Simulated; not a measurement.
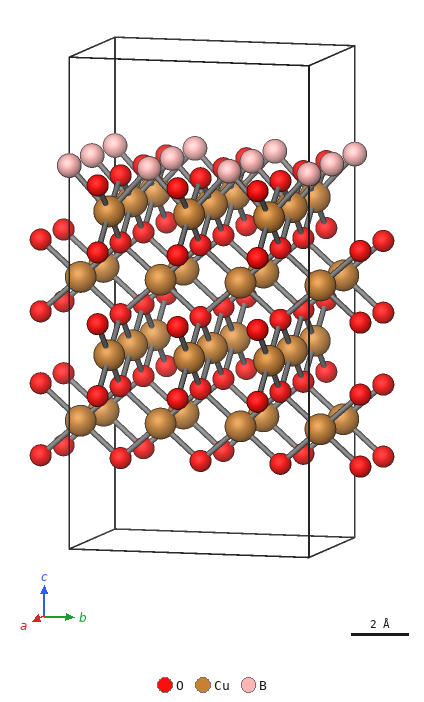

*The starting structure (ball-and-stick view of the 2 × 3 repeat of the cell, with the vacuum cut short, seen slightly off an axis; bonded neighbours outside the cell are drawn too). An atom can appear more than once, as a periodic image.*

# Run report: Cu$_{4}$BO$_{5}$, geometry relaxation (part 1 of 3)

System: Cu$_{4}$BO$_{5}$ (slab, 10 atoms in the cell).
Method: DFT PBE, scalar-relativistic, plane waves, PAW, no spin polarisation.

The structure derives from a Materials Project entry. The input holds or restrains some coordinates. Forces given for the steps count only the free coordinates. It belongs to a series of runs on one base structure; here: B put at a hollow O-O site.

### Input file
```yaml
crystal:
  lattice:
    - [2.9487032657, 0.0, 0.0]
    - [-0.0081921842, 2.9486918858, 0.0]
    - [0.0, 0.0, 29.3025242215]
  atoms:
    - { symbol: O, position: [0.5, 0.5, 0.2900773987] }
    - { symbol: Cu, position: [0.5, 0.0, 0.3340263608] }
    - { symbol: O, position: [0.5, 0.5, 0.3779753229] }
    - { symbol: Cu, position: [0.0, 0.5, 0.421924285] }
    - { symbol: O, position: [0.5, 0.5, 0.4657970641] }
    - { symbol: Cu, position: [0.5, 0.0, 0.5095556246] }
    - { symbol: O, position: [0.5, 0.5, 0.5534306575] }
    - { symbol: Cu, position: [0.0, 0.5, 0.597377592] }
    - { symbol: O, position: [0.5, 0.5, 0.6352436854] }
    - { symbol: B, position: [0.0, 1.0, 0.6516245267] }
basis:
  ecutwfc: 420
kpoints:
  mp_grid: { grid: [10, 10, 1] }
hamiltonian:
  xc: pbe
scf:
  occupations: { method: gaussian, width: 0.1 }
output:
  forces: true
  eigenvalues: true
relax:
  adjacent_minimum: "off"
  f_tol: 0.03
  max_steps: 70
  constraints: [{ sites: [0, 1, 2, 3] }]
efield:
  axis: 3
  dipole_correction: true
  ramp_width: 0.04
```

Run on 2 threads of Arm Neoverse V2, 24 GiB of memory available, shared host.

Run as:
```bash
dft run input.yaml --threads 2 --pin off --max-ram 5120MiB --backend cpu --events-out ev --progress --plain --runs-dir out
```

### Log
```
Engine: dft, aarch64-unknown-linux-gnu
Pseudopotentials: kind: paw
Pseudopotential: O, paw, valence charge 6, recommended cutoff 420 eV (normal), O.paw
Pseudopotential: Cu, paw, valence charge 19, recommended cutoff 420 eV (normal), Cu.paw
Pseudopotential: B, paw, valence charge 3, recommended cutoff 420 eV (normal), B.paw
Functional definition: PBE
  parameter kappa = 0.804
  parameter beta = 0.06672455060314922
  exchange = pbe_x(kappa = kappa, mu = beta*pi^2/3)
  correlation = pbe_c(beta = beta)
Crystal: 10 atoms, lattice volume = 254.780 Å³
Basis set: ecut = 420 eV, 4845 PW (Γ), exchange–correlation on 40×40×400 points (8 copies of the dense FFT grid, shifted against one another)
Bands: 66, of which v1, the nominal top of the filled ones, is band 55 counted from 1 (54 counted from 0)
Symmetry: 2 space group operations
Space group: P2 (ITA 3), of the structure as read, at distance tolerance 6.3e-5 Å
k-points: 52 of 100
Non-local potential: O, projectors of the file, l = 0: 2, l = 1: 2, l = 2: 1
Non-local potential: Cu, projectors of the file, l = 0: 3, l = 1: 2, l = 2: 3, l = 3: 1
Non-local potential: B, projectors of the file, l = 0: 2, l = 1: 2, l = 2: 1
PAW form: soft (Blöchl's): semilocal exchange-correlation on the pseudo side does not see the compensation charge
PAW one-centre angular grid: O, 110 points (default); XC on 64 Gauss nodes
PAW one-centre angular grid: Cu, 590 points (default); XC on 64 Gauss nodes
PAW one-centre angular grid: B, 110 points (default); XC on 64 Gauss nodes
Initial density: superposition of atomic densities (neutral atoms: chi_scale 0, normalization atom), corrected by the library's trained network
Initial wavefunctions: pseudopotential atomic-orbital guess
Functional: x = pbe(κ = 0.804, μ = 0.2195149727645171), c = pbe(β = 0.06672455060314922)
SCF iter   1: F=—  HF=-29481.025726 eV  |F-HF|=—  |Δ(HF+E_count)|=         —  Δρ=8.58e-3  dr2=3.42e-1  ethr=1.77e-3  p=0.169 e·Å  D=1.20e-1 V/Å  ΔV_dip=-3.52 eV  dr2_dipole=1.07e-1  V_vac-E_F(+/−)=5.02/8.53 eV  ⟨swp⟩=7.5  Hψ=14502  notcnv=0  defer=67
efield: sawtooth ramp at fractional position 0.9509 (placed from the atoms, in the widest stretch of the axis that holds none; the zero of the levels goes with the place), width 0.0400; the density the first Hamiltonian is built on has a dipole p = 0.169 e·Å; the dipole correction subtracts the counter field D = 1.20e-1 V/Å, which shifts the + side's vacuum level by -3.52 eV against the − side's; the planar-averaged density in the ramp window peaks in size at 1.1e-5 e/Å³
preconditioner: auto → LDOS  [metal: Δε(μ)=0.018 eV  Ē_g=9.617 eV  σ=0.100 eV  W_gap=0.10  n_scr=58 (ndim 8)  ℏωp=20.4 eV  f_vac=0.561  D(μ)=5.90/eV (n_scr^D=18)  β→1.0]
SCF iter   2: F=—  HF=-29481.016680 eV  |F-HF|=—  |Δ(HF+E_count)|=   9.05e-3  Δρ=6.62e-3  dr2=3.21e-1  ethr=3.14e-4  p=0.143 e·Å  D=1.02e-1 V/Å  ΔV_dip=-2.98 eV  dr2_dipole=8.86e-2  V_vac-E_F(+/−)=5.45/8.43 eV  ⟨swp⟩=2.1  Hψ=4299  notcnv=0  defer=181
SCF iter   3: F=—  HF=-29481.011685 eV  |F-HF|=—  |Δ(HF+E_count)|=   4.99e-3  Δρ=1.45e-3  dr2=8.58e-3  ethr=2.94e-4  p=0.148 e·Å  D=1.05e-1 V/Å  ΔV_dip=-3.08 eV  dr2_dipole=1.06e-3  V_vac-E_F(+/−)=5.38/8.46 eV  ⟨swp⟩=1.4  Hψ=3288  notcnv=0  defer=181
SCF iter   4: F=—  HF=-29481.011863 eV  |F-HF|=—  |Δ(HF+E_count)|=   1.78e-4  Δρ=9.02e-4  dr2=3.18e-3  ethr=7.87e-6  p=0.147 e·Å  D=1.04e-1 V/Å  ΔV_dip=-3.05 eV  dr2_dipole=3.30e-4  V_vac-E_F(+/−)=5.39/8.44 eV  ⟨swp⟩=1.9  Hψ=4347  notcnv=0  defer=181
SCF iter   5: F=—  HF=-29481.012014 eV  |F-HF|=—  |Δ(HF+E_count)|=   1.51e-4  Δρ=2.57e-4  dr2=1.66e-4  ethr=2.92e-6  p=0.146 e·Å  D=1.03e-1 V/Å  ΔV_dip=-3.03 eV  dr2_dipole=1.42e-6  V_vac-E_F(+/−)=5.40/8.43 eV  ⟨swp⟩=1.8  Hψ=3681  notcnv=0  defer=181
SCF iter   6: F=—  HF=-29481.012105 eV  |F-HF|=—  |Δ(HF+E_count)|=   9.04e-5  Δρ=1.47e-4  dr2=5.99e-5  ethr=1.53e-7  p=0.146 e·Å  D=1.03e-1 V/Å  ΔV_dip=-3.03 eV  dr2_dipole=1.07e-5  V_vac-E_F(+/−)=5.40/8.43 eV  ⟨swp⟩=2.2  Hψ=5026  notcnv=0  defer=181
SCF iter   7: F=-29481.012120 eV  HF=-29481.012124 eV  |F-HF|=3.84e-6  |Δ(HF+E_count)|=   1.95e-5  Δρ=7.44e-5  dr2=1.31e-5  ethr=2.06e-8  p=0.146 e·Å  D=1.03e-1 V/Å  ΔV_dip=-3.03 eV  dr2_dipole=1.47e-7  V_vac-E_F(+/−)=5.40/8.43 eV  ⟨swp⟩=15.1  Hψ=15593  notcnv=0
SCF 1 converged in 7 iterations: F = -29481.012120 eV  dr2 = 1.31e-5
  greatest PAW one-centre occupation: 1.000 electrons in one spin orbital (limit 2), on the Cu atom at site 3 (counted from 0), in its partial waves of l = 0
relax step   1: F+E_penalty+E_count = -29481.01212035 eV  Δ(F+E_penalty+E_count) = +0.000e0 eV  max|allowed force component| = 2.968e0 eV/Å  Δτ_max = 0.0000 Å  (7 SCF iters, dr2 threshold 2.25e-5 eV, accepted)
Initial density: handed on by an earlier stage of this run
Initial wavefunctions: those handed on with the density
iter 1 solved again at ethr=2.25e-4 eV; its pass at ethr=3.10e-3 eV (dr2=2.45e-1 eV) is discarded
SCF iter   1: F=—  HF=-29481.270995 eV  |F-HF|=—  |Δ(HF+E_count)|=         —  Δρ=9.34e-3  dr2=2.52e-1  ethr=2.25e-4  p=0.146 e·Å  D=1.03e-1 V/Å  ΔV_dip=-3.03 eV  dr2_dipole=1.92e-3  V_vac-E_F(+/−)=5.41/8.45 eV  ⟨swp⟩=1.0  Hψ=11079  notcnv=0  defer=174
efield: sawtooth ramp at fractional position 0.9509 (handed on by an earlier solve), width 0.0400; the density the first Hamiltonian is built on has a dipole p = 0.146 e·Å; the dipole correction subtracts the counter field D = 1.03e-1 V/Å, which shifts the + side's vacuum level by -3.03 eV against the − side's; the planar-averaged density in the ramp window peaks in size at 7.6e-6 e/Å³
preconditioner: auto → LDOS  [metal: Δε(μ)=0.021 eV  Ē_g=9.608 eV  σ=0.100 eV  W_gap=0.12  n_scr=58 (ndim 8)  ℏωp=20.4 eV  f_vac=0.559  D(μ)=6.54/eV (n_scr^D=32)  β→1.0]
SCF iter   2: F=—  HF=-29481.247791 eV  |F-HF|=—  |Δ(HF+E_count)|=   2.32e-2  Δρ=2.38e-3  dr2=2.20e-2  ethr=2.25e-4  p=0.148 e·Å  D=1.05e-1 V/Å  ΔV_dip=-3.09 eV  dr2_dipole=2.38e-4  V_vac-E_F(+/−)=5.35/8.44 eV  ⟨swp⟩=2.1  Hψ=5374  notcnv=0  defer=174
SCF iter   3: F=—  HF=-29481.252376 eV  |F-HF|=—  |Δ(HF+E_count)|=   4.58e-3  Δρ=4.40e-3  dr2=4.50e-2  ethr=2.01e-5  p=0.150 e·Å  D=1.07e-1 V/Å  ΔV_dip=-3.12 eV  dr2_dipole=6.07e-3  V_vac-E_F(+/−)=5.32/8.44 eV  ⟨swp⟩=2.7  Hψ=6534  notcnv=0  defer=174
SCF iter   4: F=—  HF=-29481.247664 eV  |F-HF|=—  |Δ(HF+E_count)|=   4.71e-3  Δρ=7.81e-4  dr2=1.49e-3  ethr=2.01e-5  p=0.149 e·Å  D=1.06e-1 V/Å  ΔV_dip=-3.10 eV  dr2_dipole=2.92e-5  V_vac-E_F(+/−)=5.33/8.43 eV  ⟨swp⟩=2.0  Hψ=6018  notcnv=0  defer=174
SCF iter   5: F=—  HF=-29481.248272 eV  |F-HF|=—  |Δ(HF+E_count)|=   6.08e-4  Δρ=7.14e-4  dr2=1.07e-3  ethr=1.37e-6  p=0.149 e·Å  D=1.06e-1 V/Å  ΔV_dip=-3.09 eV  dr2_dipole=5.64e-5  V_vac-E_F(+/−)=5.34/8.43 eV  ⟨swp⟩=2.9  Hψ=6635  notcnv=0  defer=177
SCF iter   6: F=—  HF=-29481.248282 eV  |F-HF|=—  |Δ(HF+E_count)|=   1.01e-5  Δρ=3.00e-4  dr2=2.02e-4  ethr=9.84e-7  p=0.149 e·Å  D=1.06e-1 V/Å  ΔV_dip=-3.09 eV  dr2_dipole=1.00e-5  V_vac-E_F(+/−)=5.34/8.43 eV  ⟨swp⟩=2.0  Hψ=3683  notcnv=0  defer=177
SCF iter   7: F=-29481.248289 eV  HF=-29481.248289 eV  |F-HF|=4.07e-7  |Δ(HF+E_count)|=   6.48e-6  Δρ=9.10e-5  dr2=2.01e-5  ethr=9.17e-8  p=0.149 e·Å  D=1.06e-1 V/Å  ΔV_dip=-3.09 eV  dr2_dipole=1.23e-8  V_vac-E_F(+/−)=5.34/8.43 eV  ⟨swp⟩=13.3  Hψ=16656  notcnv=0
SCF 2 converged in 7 iterations: F = -29481.248289 eV  dr2 = 2.01e-5
relax step   2: F+E_penalty+E_count = -29481.24828931 eV  Δ(F+E_penalty+E_count) = -2.362e-1 eV  max|allowed force component| = 2.217e0 eV/Å  Δτ_max = 0.1180 Å  (7 SCF iters, dr2 threshold 1.00e-4 eV, accepted)
iter 1 solved again at ethr=1.57e-3 eV; its pass at ethr=3.10e-3 eV (dr2=1.71e0 eV) is discarded
SCF iter   1: F=—  HF=-29481.729186 eV  |F-HF|=—  |Δ(HF+E_count)|=         —  Δρ=2.05e-2  dr2=1.64e0  ethr=1.57e-3  p=0.149 e·Å  D=1.06e-1 V/Å  ΔV_dip=-3.09 eV  dr2_dipole=3.06e-1  V_vac-E_F(+/−)=5.34/8.43 eV  ⟨swp⟩=1.1  Hψ=11761  notcnv=0  defer=156
efield: sawtooth ramp at fractional position 0.9509 (handed on by an earlier solve), width 0.0400; the density the first Hamiltonian is built on has a dipole p = 0.149 e·Å; the dipole correction subtracts the counter field D = 1.06e-1 V/Å, which shifts the + side's vacuum level by -3.09 eV against the − side's; the planar-averaged density in the ramp window peaks in size at 4.7e-6 e/Å³
preconditioner: auto → LDOS  [metal: Δε(μ)=0.002 eV  Ē_g=9.572 eV  σ=0.100 eV  W_gap=0.01  n_scr=58 (ndim 8)  ℏωp=20.4 eV  f_vac=0.557  D(μ)=6.83/eV (n_scr^D=40)  β→1.0]
SCF iter   2: F=—  HF=-29481.655727 eV  |F-HF|=—  |Δ(HF+E_count)|=   7.35e-2  Δρ=1.47e-2  dr2=8.78e-1  ethr=1.51e-3  p=0.183 e·Å  D=1.30e-1 V/Å  ΔV_dip=-3.82 eV  dr2_dipole=9.23e-2  V_vac-E_F(+/−)=4.62/8.44 eV  ⟨swp⟩=2.7  Hψ=4905  notcnv=0  defer=163
SCF iter   3: F=—  HF=-29481.630132 eV  |F-HF|=—  |Δ(HF+E_count)|=   2.56e-2  Δρ=8.28e-3  dr2=3.37e-1  ethr=8.05e-4  p=0.164 e·Å  D=1.17e-1 V/Å  ΔV_dip=-3.42 eV  dr2_dipole=6.40e-2  V_vac-E_F(+/−)=5.04/8.46 eV  ⟨swp⟩=2.1  Hψ=4873  notcnv=0  defer=171
SCF iter   4: F=—  HF=-29481.620569 eV  |F-HF|=—  |Δ(HF+E_count)|=   9.56e-3  Δρ=4.59e-3  dr2=1.16e-1  ethr=3.09e-4  p=0.165 e·Å  D=1.17e-1 V/Å  ΔV_dip=-3.44 eV  dr2_dipole=2.64e-2  V_vac-E_F(+/−)=5.01/8.45 eV  ⟨swp⟩=1.3  Hψ=3351  notcnv=0  defer=168
SCF iter   5: F=—  HF=-29481.618352 eV  |F-HF|=—  |Δ(HF+E_count)|=   2.22e-3  Δρ=1.12e-3  dr2=4.43e-3  ethr=1.07e-4  p=0.165 e·Å  D=1.17e-1 V/Å  ΔV_dip=-3.44 eV  dr2_dipole=1.45e-3  V_vac-E_F(+/−)=5.00/8.44 eV  ⟨swp⟩=1.7  Hψ=3751  notcnv=0  defer=168
SCF iter   6: F=—  HF=-29481.617386 eV  |F-HF|=—  |Δ(HF+E_count)|=   9.67e-4  Δρ=1.03e-3  dr2=7.28e-3  ethr=4.07e-6  p=0.165 e·Å  D=1.17e-1 V/Å  ΔV_dip=-3.44 eV  dr2_dipole=1.89e-3  V_vac-E_F(+/−)=5.00/8.44 eV  ⟨swp⟩=2.4  Hψ=5787  notcnv=0  defer=168
SCF iter   7: F=—  HF=-29481.617459 eV  |F-HF|=—  |Δ(HF+E_count)|=   7.36e-5  Δρ=3.53e-4  dr2=8.45e-4  ethr=4.07e-6  p=0.165 e·Å  D=1.17e-1 V/Å  ΔV_dip=-3.44 eV  dr2_dipole=1.75e-4  V_vac-E_F(+/−)=5.00/8.44 eV  ⟨swp⟩=1.0  Hψ=3303  notcnv=0  defer=168
SCF iter   8: F=—  HF=-29481.617614 eV  |F-HF|=—  |Δ(HF+E_count)|=   1.55e-4  Δρ=8.84e-5  dr2=3.97e-5  ethr=7.75e-7  p=0.165 e·Å  D=1.17e-1 V/Å  ΔV_dip=-3.43 eV  dr2_dipole=4.77e-6  V_vac-E_F(+/−)=5.00/8.44 eV  ⟨swp⟩=1.5  Hψ=3472  notcnv=0  defer=168
SCF iter   9: F=-29481.617626 eV  HF=-29481.617626 eV  |F-HF|=5.65e-7  |Δ(HF+E_count)|=   1.23e-5  Δρ=2.28e-5  dr2=3.40e-6  ethr=3.64e-8  p=0.165 e·Å  D=1.17e-1 V/Å  ΔV_dip=-3.43 eV  dr2_dipole=1.01e-6  V_vac-E_F(+/−)=5.00/8.44 eV  ⟨swp⟩=15.4  Hψ=14281  notcnv=0
SCF 3 converged in 9 iterations: F = -29481.617626 eV  dr2 = 3.40e-6
  greatest PAW one-centre occupation: 1.000 electrons in one spin orbital (limit 2), on the Cu atom at site 7 (counted from 0), in its partial waves of l = 0
relax step   3: F+E_penalty+E_count = -29481.61762576 eV  Δ(F+E_penalty+E_count) = -3.693e-1 eV  max|allowed force component| = 1.110e0 eV/Å  Δτ_max = 0.1993 Å  (9 SCF iters, dr2 threshold 1.00e-4 eV, accepted)
iter 1 solved again at ethr=4.98e-4 eV; its pass at ethr=3.10e-3 eV (dr2=5.43e-1 eV) is discarded
```

The PBE relaxation behind this (10 atoms in its input) took 5.6 min of wall time on 2 threads of Arm Neoverse V2. The machine was shared with other jobs. The program was a development build.
